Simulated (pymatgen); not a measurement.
# BaBAsO₅: powder lines when the lattice is scaled

BaBAsO₅ in the trigonal space group P3₁21, with a = 7.440 Å and c = 7.202 Å (computed by DFT). Kinematic patterns for Ag Kα radiation (0.5609 Å), computed for this cell and for copies with all axes scaled by −2.0 % and +1.0 %.

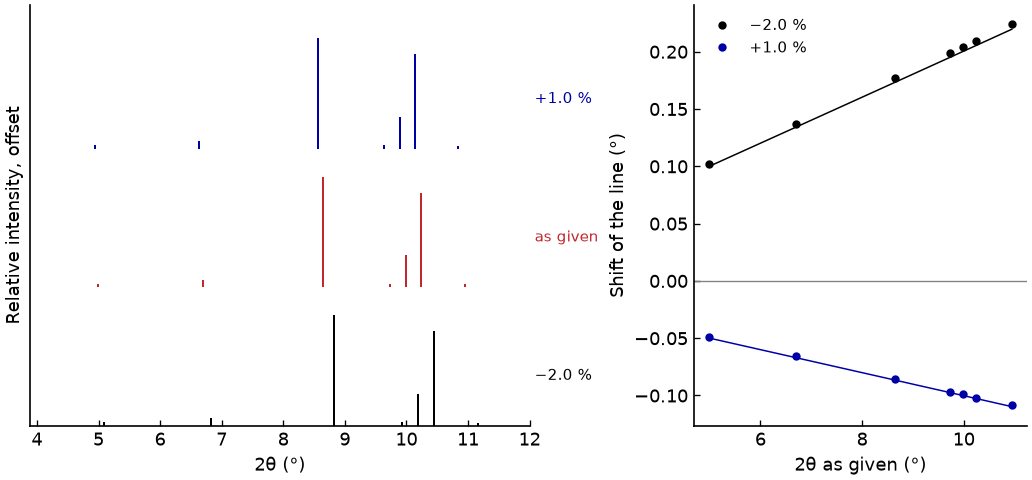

When every axis shrinks by 2.0 %, (100) at 4.99° moves by 0.10° and (201) at 10.94° by 0.22°. Differentiating Bragg's law gives Δ(2θ) = −2 tan θ · Δd/d (the curves on the right), so the same strain shifts lines at high angles most. That's why lattice constants are best taken from them. Whether BaBAsO₅ takes this structure at room conditions isn't tested here.

Wall times of the underlying runs (pymatgen, X-ray powder pattern, BaBAsO5): 3 runs, 1.4 s each, on 1 thread of Arm Neoverse V1, shared host.
